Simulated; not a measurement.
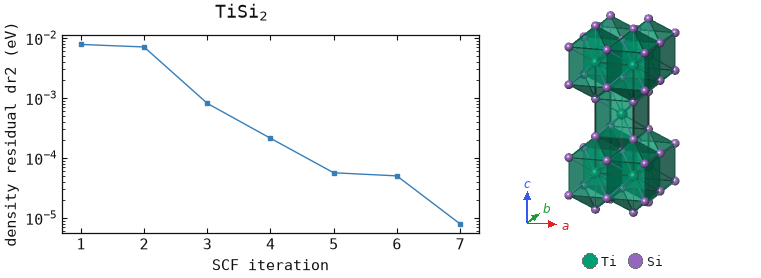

Beside the plot: the structure in its conventional cell.

The plot shows the SCF iterations of a calculation: density residual dr2. The starting density is a sum of atomic densities corrected by a trained network.

TiSi₂ (3 atoms in the cell), run with an electronic-structure code.

```
crystal:
  lattice:
    - [-1.4856866039, 1.7049078399, 4.2047460604]
    - [1.4856866039, -1.7049078399, 4.2047460604]
    - [1.4856866039, 1.7049078399, -4.2047460604]
  atoms:
    - { symbol: Ti, position: [0.0, 0.0, 0.0] }
    - { symbol: Si, position: [0.3296402049, 0.3296402049, 0.0] }
    - { symbol: Si, position: [0.6703597951, 0.6703597951, 0.0] }
  symmetry: { detect: false }
basis:
  ecutwfc: 420
  ecutrho_ratio: 4
kpoints:
  mp_grid: { grid: [24, 24, 24] }
hamiltonian:
  xc: pbe
scf:
  occupations: { method: gaussian, width: 0.15 }
  mixing: { algorithm: anderson, beta: 0.05, ndim: 16 }
output:
  forces: true
  eigenvalues: true
  stress: true
```

Command:
```bash
dft run input.yaml --threads 1 --pin off --max-ram 2560MiB --backend cpu --events-out ev --progress --plain --runs-dir out
```

Q: Was self-consistency reached?

A: It did not finish: the time limit cut it off after 7 iterations. The residual is still falling at the last step (down to 8 × 10⁻⁶).

Timing: the run behind this (3 atoms in its input) was stopped at its time limit after 96 s of wall time on one thread of AMD EPYC 9R45 (Zen 5), with a peak memory of 2.3 GiB. The host was shared with other jobs. The program was a development build.
